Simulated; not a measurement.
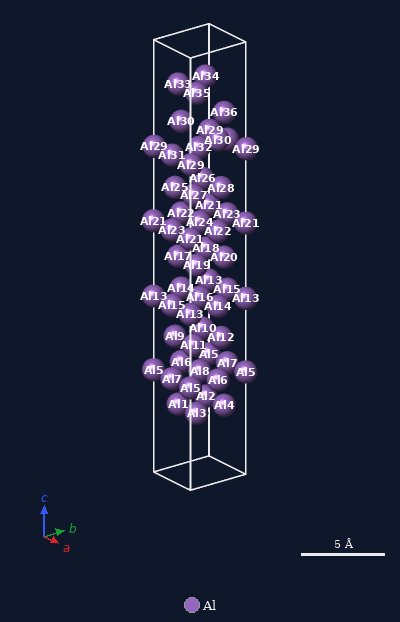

Fig. 1: The input geometry (spheres-only view of the cell of the calculation, with the vacuum cut short, seen slightly off an axis; atoms are numbered from 1 in the order of the input). An atom can appear more than once, as a periodic image.

## Single-point calculation of Al

Al (slab, 36 atoms in the cell), computed with DFT PBE, scalar-relativistic, plane waves, PAW, no spin polarisation.

The structure derives from a Materials Project entry. It belongs to a series of runs on one base structure; here: the slab alone at its places under the adsorbate. Figures and captions count atoms from 1; the log counts them from 0 in places.

### The input
```yaml
crystal:
  lattice:
    - [5.65415404, 0.0, 0.0]
    - [-2.82707702, 4.89664104, 0.0]
    - [0.0, 0.0, 40.8519863132]
  atoms:
    - { symbol: Al, position: [0.1666666666, 0.3333333332, 0.244786139] }
    - { symbol: Al, position: [0.1666666664, 0.833333333, 0.244786139] }
    - { symbol: Al, position: [0.6666666668, 0.3333333332, 0.244786139] }
    - { symbol: Al, position: [0.6666666666, 0.833333333, 0.244786139] }
    - { symbol: Al, position: [0.0, 0.0, 0.3010012384] }
    - { symbol: Al, position: [-2.0e-10, 0.4999999998, 0.3010012384] }
    - { symbol: Al, position: [0.5000000002, 0.0, 0.3010012384] }
    - { symbol: Al, position: [0.5, 0.4999999998, 0.3010012384] }
    - { symbol: Al, position: [0.3333333334, 0.1666666666, 0.3572163289] }
    - { symbol: Al, position: [0.3333333332, 0.6666666664, 0.3572163289] }
    - { symbol: Al, position: [0.8333333336, 0.1666666666, 0.3572163289] }
    - { symbol: Al, position: [0.8333333334, 0.6666666664, 0.3572163289] }
    - { symbol: Al, position: [0.0, 0.0, 0.4134314283] }
    - { symbol: Al, position: [-2.0e-10, 0.4999999998, 0.4134314283] }
    - { symbol: Al, position: [0.5000000002, 0.0, 0.4134314283] }
    - { symbol: Al, position: [0.5, 0.4999999998, 0.4134314283] }
    - { symbol: Al, position: [0.1667342036, 0.3332657961, 0.4709251657] }
    - { symbol: Al, position: [0.1667342034, 0.833468407, 0.4709251657] }
    - { symbol: Al, position: [0.6665315927, 0.3332657961, 0.4709251657] }
    - { symbol: Al, position: [0.6666666666, 0.833333333, 0.4710303159] }
    - { symbol: Al, position: [-0.0019009084, -0.0009504542, 0.5285524055] }
    - { symbol: Al, position: [-2.0e-10, 0.4999999998, 0.5282146629] }
    - { symbol: Al, position: [0.5009504544, -0.0009504542, 0.5285524055] }
    - { symbol: Al, position: [0.5009504542, 0.5019009081, 0.5285524055] }
    - { symbol: Al, position: [0.3333333334, 0.1666666666, 0.5848047342] }
    - { symbol: Al, position: [0.3288862037, 0.6644431016, 0.5863873092] }
    - { symbol: Al, position: [0.8355568984, 0.1711137961, 0.5863873092] }
    - { symbol: Al, position: [0.8355568981, 0.6644431016, 0.5863873092] }
    - { symbol: Al, position: [0.0108227841, 0.005411392, 0.642466453] }
    - { symbol: Al, position: [-2.0e-10, 0.4999999998, 0.6682501797] }
    - { symbol: Al, position: [0.4945886082, 0.005411392, 0.642466453] }
    - { symbol: Al, position: [0.494588608, 0.4891772157, 0.642466453] }
    - { symbol: Al, position: [0.1648949561, 0.3351050436, 0.7339959762] }
    - { symbol: Al, position: [0.1648949559, 0.8297899121, 0.7339959762] }
    - { symbol: Al, position: [0.6702100877, 0.3351050436, 0.7339959762] }
    - { symbol: Al, position: [0.6666666666, 0.833333333, 0.6923550406] }
basis:
  ecutwfc: 420.0
  fft_grid_basis: typed
kpoints:
  mp_grid: { grid: [6, 6, 1] }
hamiltonian:
  xc: pbe
  pseudopotentials: { kind: paw }
scf:
  occupations: { method: gaussian, width: 0.1 }
output:
  forces: true
  eigenvalues: true
  write_density: true
  volumetric_format: npy
efield:
  axis: 3
  dipole_correction: true
  ramp_width: 0.04
```

Run on 4 threads of Arm Neoverse V2, 24 GiB of memory available, shared host.

Launched with:
```bash
dft run input.yaml --threads 4 --pin off --max-ram 8847MiB --backend cpu --events-out ev --progress --plain --runs-dir out
```

### What the program printed
```
Engine: dft, aarch64-unknown-linux-gnu
Pseudopotentials: kind: paw
Pseudopotential: Al, paw, valence charge 3, recommended cutoff 420 eV (normal), Al.paw
Functional definition: PBE
  parameter kappa = 0.804
  parameter beta = 0.06672455060314922
  exchange = pbe_x(kappa = kappa, mu = beta*pi^2/3)
  correlation = pbe_c(beta = beta)
Crystal: 36 atoms, lattice volume = 1131.043 Å³
Basis set: ecut = 420 eV, 22157 PW (Γ), exchange–correlation on 80×80×576 points (8 copies of the dense FFT grid, shifted against one another)
Bands: 90, of which v1, the nominal top of the filled ones, is band 54 counted from 1 (53 counted from 0)
Symmetry: 6 space group operations
Space group: P3m1 (ITA 156), of the structure as read, at distance tolerance 1.0e-4 Å
k-points: 7 of 36 (time reversal used)
Non-local potential: Al, projectors of the file, l = 0: 2, l = 1: 2, l = 2: 1
PAW form: soft (Blöchl's): semilocal exchange-correlation on the pseudo side does not see the compensation charge
PAW one-centre angular grid: Al, 110 points (default); XC on 64 Gauss nodes
Initial density: superposition of atomic densities (neutral atoms: chi_scale 0, normalization atom), corrected by the library's trained network
Initial wavefunctions: pseudopotential atomic-orbital guess
Functional: x = pbe(κ = 0.804, μ = 0.2195149727645171), c = pbe(β = 0.06672455060314922)
SCF iter   1: F=—  HF=-19344.925912 eV  |F-HF|=—  |Δ(HF+E_count)|=         —  Δρ=1.72e-3  dr2=1.51e0  ethr=1.77e-3  p=-0.010 e·Å  D=-1.61e-3 V/Å  ΔV_dip=0.07 eV  dr2_dipole=1.05e-1  V_vac-E_F(+/−)=4.18/4.11 eV  ⟨swp⟩=8.6  Hψ=3682  notcnv=0  defer=21
efield: sawtooth ramp at fractional position 0.9694 (placed from the atoms, in the widest stretch of the axis that holds none; the zero of the levels goes with the place), width 0.0400; the density the first Hamiltonian is built on has a dipole p = -0.010 e·Å; the dipole correction subtracts the counter field D = -1.61e-3 V/Å, which shifts the + side's vacuum level by +0.07 eV against the − side's; the planar-averaged density in the ramp window peaks in size at 9.9e-7 e/Å³
preconditioner: auto → LDOS  [metal: Δε(μ)=0.014 eV  Ē_g=6.407 eV  σ=0.100 eV  W_gap=0.08  n_scr=124 (ndim 8)  ℏωp=11.5 eV  f_vac=0.398  D(μ)=14.98/eV (n_scr^D=86)  β→1.0]
SCF iter   2: F=—  HF=-19344.893847 eV  |F-HF|=—  |Δ(HF+E_count)|=   3.21e-2  Δρ=5.36e-4  dr2=2.54e-2  ethr=1.40e-3  p=-0.006 e·Å  D=-9.13e-4 V/Å  ΔV_dip=0.04 eV  dr2_dipole=1.54e-2  V_vac-E_F(+/−)=4.11/4.07 eV  ⟨swp⟩=1.0  Hψ=728  notcnv=0  defer=36
SCF iter   3: F=—  HF=-19344.896008 eV  |F-HF|=—  |Δ(HF+E_count)|=   2.16e-3  Δρ=1.29e-4  dr2=3.69e-3  ethr=2.35e-5  p=-0.001 e·Å  D=-1.08e-4 V/Å  ΔV_dip=0.00 eV  dr2_dipole=4.68e-4  V_vac-E_F(+/−)=4.08/4.07 eV  ⟨swp⟩=2.7  Hψ=836  notcnv=0  defer=44
SCF iter   4: F=—  HF=-19344.895933 eV  |F-HF|=—  |Δ(HF+E_count)|=   7.48e-5  Δρ=5.29e-5  dr2=5.34e-4  ethr=3.42e-6  p=0.001 e·Å  D=1.10e-4 V/Å  ΔV_dip=-0.00 eV  dr2_dipole=3.93e-5  V_vac-E_F(+/−)=4.05/4.06 eV  ⟨swp⟩=2.4  Hψ=798  notcnv=0  defer=44
SCF iter   5: F=—  HF=-19344.895939 eV  |F-HF|=—  |Δ(HF+E_count)|=   5.77e-6  Δρ=1.40e-5  dr2=3.24e-5  ethr=4.94e-7  p=0.001 e·Å  D=2.28e-4 V/Å  ΔV_dip=-0.01 eV  dr2_dipole=7.66e-6  V_vac-E_F(+/−)=4.05/4.05 eV  ⟨swp⟩=2.3  Hψ=600  notcnv=0  defer=44
SCF iter   6: F=—  HF=-19344.896126 eV  |F-HF|=—  |Δ(HF+E_count)|=   1.87e-4  Δρ=4.01e-6  dr2=5.76e-7  ethr=3.00e-8  p=0.002 e·Å  D=2.94e-4 V/Å  ΔV_dip=-0.01 eV  dr2_dipole=1.76e-8  V_vac-E_F(+/−)=4.04/4.05 eV  ⟨swp⟩=2.7  Hψ=858  notcnv=0  defer=44
SCF iter   7: F=—  HF=-19344.896126 eV  |F-HF|=—  |Δ(HF+E_count)|=   2.95e-7  Δρ=1.43e-6  dr2=1.11e-7  ethr=9.26e-11  p=0.002 e·Å  D=3.14e-4 V/Å  ΔV_dip=-0.01 eV  dr2_dipole=3.08e-9  V_vac-E_F(+/−)=4.04/4.05 eV  ⟨swp⟩=37.1  Hψ=5060  notcnv=0
SCF iter   8: F=-19344.896126 eV  HF=-19344.896126 eV  |F-HF|=6.14e-9  |Δ(HF+E_count)|=   3.84e-8  Δρ=4.12e-7  dr2=1.22e-8  ethr=9.26e-11  p=0.002 e·Å  D=3.20e-4 V/Å  ΔV_dip=-0.01 eV  dr2_dipole=1.39e-9  V_vac-E_F(+/−)=4.04/4.05 eV  ⟨swp⟩=9.7  Hψ=2064  notcnv=0
SCF 1 converged in 8 iterations: F = -19344.896126 eV  dr2 = 1.22e-8
  greatest PAW one-centre occupation: 0.490 electrons in one spin orbital (limit 2), on the Al atom at site 34 (counted from 0), in its partial waves of l = 0
```

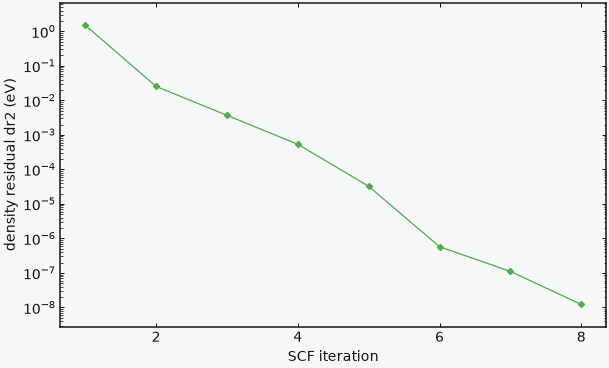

Fig. 2: Convergence of the self-consistent field: density residual dr2 against the SCF iteration. The residual falls at every step.

```
SCF converged after 8 iterations
Free energy (F): -19344.896126 eV
Harris-Foulkes:  -19344.896126 eV  (|F-HF|=6.14e-9)
Internal energy: -19344.819906 eV  (E = F + TS)
E sigma→0 (E₀):  -19344.858016 eV
Entropy (-TS):   -0.076220 eV (-2.117 meV/atom)
Fermi energy:    2.267200 eV
Dipole field:    D = 0.000299 V/Å  (p = 0.001871 e·Å, saw-weighted, corrected)
Work function:   Φ+ = 4.0405 eV   Φ− = 4.0527 eV
Levels:          The Fermi level and band energies are counted from a zero that moves with the ramp; work functions are not
--- Per-component energies (eV) ---
  E_band       = -213.291557
  E_kinetic    = 800.712514
  E_local      = -57293.059013  (includes V_loc(G=0)·N_el)
  E_nonlocal   = 376.632497
  E_hartree    = 28530.631746
  E_xc         = -1419.096206
  E_vxc        = -1027.036507  (∫ρ·V_xc dr)
  E_paw        = -16823.985551  (= ΣΔE_a)
  E_vpaw       = -131.807138  (= ΣTr[D̂ρ^β])
  E_aug_tail   = -0.000076  (compensation charges beyond the density's cutoff)
  E_efield     = 0.000000  (sawtooth field / dipole correction)
  E_vefield    = 0.019098  (∫n·V_field dr)
  E_ewald      = 26483.344184
  E_smearing   = -0.076220  (= −TS)
  E_closure    = -0.000000  (closes the sum)
  Σ components = -19344.896126   (vs F -19344.896126, Δ=0.00e0)
--- Forces (eV/Å), atoms counted from 1 ---
  atom   1  Al    -0.02428488     0.01402088    -0.19167433
  atom   2  Al    -0.00000000    -0.02804176    -0.19167433
  atom   3  Al     0.02428488     0.01402088    -0.19167433
  atom   4  Al    -0.00000000    -0.00000000    -0.22316303
  atom   5  Al     0.01621631     0.00936249     0.06335648
  atom   6  Al     0.00000000    -0.00000000     0.06117812
  atom   7  Al    -0.01621631     0.00936249     0.06335648
  atom   8  Al     0.00000000    -0.01872498     0.06335648
  atom   9  Al     0.00000000     0.00000000    -0.01019021
  atom  10  Al    -0.02708313    -0.01563645    -0.01459232
  atom  11  Al     0.00000000     0.03127290    -0.01459232
  atom  12  Al     0.02708313    -0.01563645    -0.01459232
  atom  13  Al     0.00395678     0.00228445     0.13814612
  atom  14  Al     0.00000000     0.00000000     0.19084089
  atom  15  Al    -0.00395678     0.00228445     0.13814612
  atom  16  Al     0.00000000    -0.00456890     0.13814612
  atom  17  Al    -0.00352505     0.00203519    -0.00575115
  atom  18  Al    -0.00000000    -0.00407038    -0.00575115
  atom  19  Al     0.00352505     0.00203519    -0.00575115
  atom  20  Al    -0.00000000    -0.00000000    -0.00247739
  atom  21  Al     0.01220186     0.00704475     0.00840121
  atom  22  Al     0.00000000     0.00000000    -0.00489363
  atom  23  Al    -0.01220186     0.00704475     0.00840121
  atom  24  Al    -0.00000000    -0.01408949     0.00840121
  atom  25  Al    -0.00000000     0.00000000    -0.05646206
  atom  26  Al    -0.01804990    -0.01042111     0.00213628
  atom  27  Al     0.00000000     0.02084222     0.00213628
  atom  28  Al     0.01804990    -0.01042111     0.00213628
  atom  29  Al    -0.00259410    -0.00149771     0.02832394
  atom  30  Al    -0.00000000    -0.00000000     0.07762158
  atom  31  Al     0.00259410    -0.00149771     0.02832394
  atom  32  Al     0.00000000     0.00299541     0.02832394
  atom  33  Al    -0.03693410     0.02132391    -0.60036938
  atom  34  Al    -0.00000000    -0.04264782    -0.60036938
  atom  35  Al     0.03693410     0.02132391    -0.60036938
  atom  36  Al     0.00000000     0.00000000     1.68362800
  max |Σ_I F_I| component: 1.28e-5 eV/Å
--- Band table (eV; the first three rows and the last of 7) ---
  k-point 0: bands = ["-8.8998", "-8.5714", "-8.0709", "-7.4463", "-6.7309", "-5.9912", "-5.2887", "-4.4694", "-3.3600", "-2.9211", "-2.9211", "-2.9102", "-2.8485", "-2.8387", "-2.8387", "-2.6342", "-2.6342", "-2.6132", "-2.5464", "-2.5174", "-2.5174", "-2.3300", "-2.1756", "-2.1756", "-2.0971", "-2.0527", "-2.0527", "-1.9424", "-1.6858", "-1.6170", "-1.6170", "-1.4813", "-1.2400", "-1.2400", "-0.9780", "-0.8219", "-0.7311", "-0.7311", "-0.5257", "-0.5257", "-0.5239", "-0.2395", "-0.0307", "-0.0307", "0.0918", "0.1350", "0.1350", "0.2556", "0.4540", "0.6996", "0.6996", "0.9045", "0.9045", "1.2515", "1.5189", "1.5189", "1.6076", "1.7712", "1.7712", "1.8283", "2.1510", "2.6740", "2.6740", "2.7231", "2.7231", "2.7337", "3.0182", "3.3415", "3.6745", "3.6745", "3.9000", "3.9089", "3.9089", "4.0455", "4.7484", "5.0198", "5.0198", "5.2004", "5.2237", "5.2237", "5.4392", "5.8591", "6.0687", "6.0687", "6.1440", "6.3378", "6.5931", "6.5931", "6.6417", "6.8254"]
  k-point 1: bands = ["-8.7287", "-8.4009", "-7.9014", "-7.2786", "-6.5647", "-5.8267", "-5.1313", "-4.6863", "-4.3785", "-4.3066", "-3.8942", "-3.6965", "-3.6945", "-3.4363", "-3.3805", "-3.2953", "-3.1387", "-2.9004", "-2.8609", "-2.5863", "-2.2884", "-2.2819", "-2.0335", "-1.8430", "-1.7516", "-1.7499", "-1.6161", "-1.6022", "-1.4294", "-1.3772", "-1.2166", "-1.1391", "-1.0784", "-0.8314", "-0.8171", "-0.6313", "-0.5791", "-0.4299", "-0.3147", "-0.2316", "-0.0908", "-0.0140", "0.0837", "0.1347", "0.3911", "0.3927", "0.4913", "0.6428", "0.7190", "0.8417", "1.0574", "1.2306", "1.4126", "1.5173", "1.7624", "1.8385", "1.9358", "2.0477", "2.1269", "2.2244", "2.2519", "2.6164", "2.6894", "2.9905", "3.0000", "3.1417", "3.4284", "3.5788", "3.7195", "3.7746", "3.9344", "4.3144", "4.3412", "4.6808", "4.7758", "4.8179", "4.9606", "5.0839", "5.4181", "5.5540", "5.7557", "5.8543", "5.8751", "5.9505", "6.0560", "6.0862", "6.2770", "6.4694", "6.5142", "6.5968"]
  k-point 2: bands = ["-8.2167", "-7.8909", "-7.3953", "-6.7802", "-6.1882", "-6.0758", "-5.8593", "-5.4018", "-5.3081", "-4.7997", "-4.6214", "-4.1904", "-4.1897", "-4.1134", "-3.8703", "-3.8552", "-3.7828", "-3.3833", "-3.3495", "-3.3011", "-2.8402", "-2.7534", "-2.6919", "-2.4976", "-2.1199", "-2.0080", "-1.8100", "-1.5248", "-1.3043", "-1.1816", "-0.7813", "-0.6322", "-0.4788", "-0.3464", "-0.3441", "-0.1857", "-0.0145", "0.0586", "0.3908", "0.4022", "0.5575", "0.5857", "0.6391", "1.0587", "1.0591", "1.1872", "1.2792", "1.4903", "1.5615", "1.8550", "1.9480", "2.0133", "2.1734", "2.3625", "2.3881", "2.5278", "2.6638", "2.7310", "2.7379", "2.9924", "3.2421", "3.2978", "3.3551", "3.4448", "3.4791", "3.6545", "3.6919", "3.7598", "3.9735", "3.9840", "4.0642", "4.3151", "4.3448", "4.4716", "4.5583", "4.5838", "4.6687", "4.9084", "5.0277", "5.1983", "5.2001", "5.3528", "5.4242", "5.4395", "5.6342", "5.9348", "5.9531", "6.0794", "6.1718", "6.3072"]
  k-point 6: bands = ["-6.8648", "-6.8645", "-6.8552", "-6.5777", "-6.5596", "-6.4973", "-6.1088", "-6.1047", "-5.9490", "-5.5642", "-5.4636", "-5.2471", "-4.8578", "-4.6691", "-4.6573", "-4.1043", "-4.0305", "-3.8318", "-3.4000", "-3.3261", "-3.0742", "-2.4767", "-2.4684", "-2.1357", "-1.2785", "-1.2627", "-1.2358", "-1.0159", "-0.9040", "-0.8964", "-0.7051", "-0.5982", "-0.5969", "-0.3275", "-0.2443", "-0.1676", "-0.1425", "-0.0949", "0.0056", "0.1747", "0.4563", "0.5922", "1.0796", "1.1559", "1.1756", "1.4045", "1.4580", "1.5410", "1.8724", "1.9909", "2.0787", "2.2554", "2.2954", "2.4495", "2.7302", "2.7833", "3.3740", "3.5279", "3.5317", "3.5780", "3.6316", "3.7771", "4.1672", "4.5642", "4.5898", "4.5982", "4.7350", "4.7432", "4.8427", "4.8553", "4.8592", "4.9728", "5.0578", "5.0639", "5.0711", "5.2604", "5.2877", "5.3447", "5.3532", "5.3658", "5.3665", "5.6010", "5.7124", "5.7219", "5.7655", "5.8257", "5.8477", "5.8749", "5.9792", "5.9800"]
```

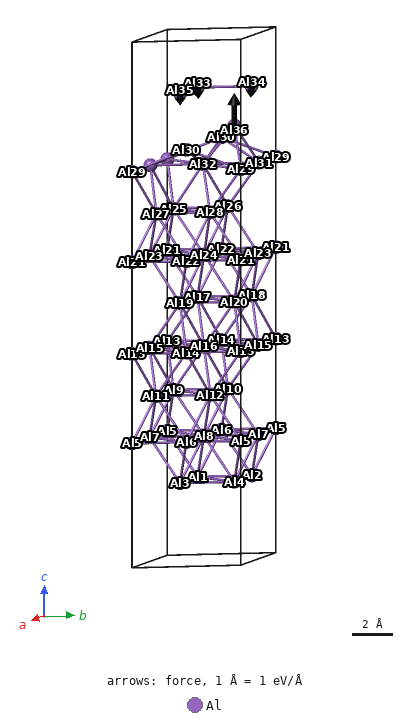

Fig. 3: Forces on the atoms as black arrows (ball-and-stick view of the cell of the calculation, with the vacuum cut short, seen slightly off an axis; atoms are numbered from 1 in the order of the input); the smallest are left out. The largest act on Al36 (1.68 eV/Å); Al33, Al34, Al35 (0.60 eV/Å). The geometry is not a stationary point of this energy.

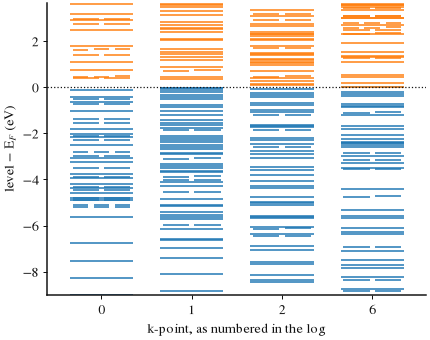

Fig. 4: Kohn–Sham levels near the Fermi level (dotted) at the few k-points that the log prints; levels within 0.02 eV of each other stand side by side. The system is metallic on the full mesh.

### Key numbers

```csv
quantity,value
outcome,converged
electrons treated,108
free energy,−19344.8961 eV
"work function, top face",4.04 eV
"work function, bottom face",4.05 eV
Fermi energy,2.267 eV
gap on the k-point mesh,none (metallic)
work function (upper face),4.04 eV
largest force (length of the vector),1.684 eV/Å
wall time,20 s (CPU time 79 s)
peak memory,2.2 GiB
```
